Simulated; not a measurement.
Consider LiH.

```
Li H
1.0
     1.96228    1.96228    0.00000
    -1.96228    1.96228    0.00000
     0.00000    0.00000    4.02941
Li H
2 2
Direct
  0.00000 0.00000 0.00000
  0.50000 0.50000 0.50000
  0.00000 0.00000 0.50000
  0.50000 0.50000 0.00000
```

Space group I4/mmm; changed on purpose from its base cell (in-plane strain -0.02, out-of-plane length and atoms relaxed by PAW).

Level of theory: DFT, r2SCAN, PAW with the program's default frozen-core files, scalar-relativistic; relaxation of cell and atoms.

Q: Predict the valence pseudo-density and electron localisation function between the atoms.

A: Li–H (1.96 Å): ρ is about 0.14 e/Å³ halfway; the ELF climbs to about 1 towards the hydrogen: a hydride-like H with a filled shell, bound largely ionically.

Q: Does the calculation give a band gap?

A: It is gapped, with a Kohn–Sham gap of 3.3 eV on the k-point mesh (the band edges may lie off the mesh, which would make the gap smaller).

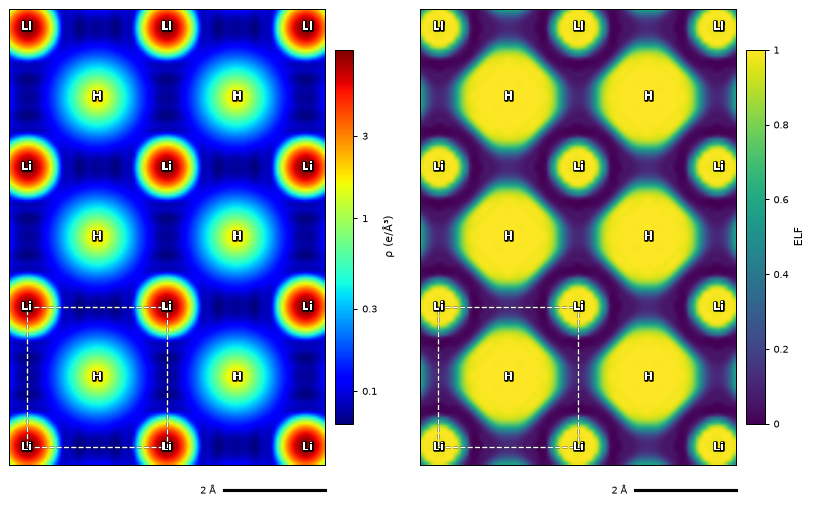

Computed valence pseudo-density and electron localisation function on the (001) plane of the conventional cell, in this order. 

In a PAW calculation such maps are meaningful between the atoms, not at the nuclei.

The r2SCAN relaxation behind this (2 atoms in its input) took 6.9 s of wall time on one thread of Arm Neoverse V1, with a peak memory of 0.29 GiB. Command: `dft run input.yaml --threads 1 --pin off --max-ram 3072MiB --backend cpu --events-out ev --progress --plain --runs-dir out`. The host was shared with other jobs. The program was a development build.
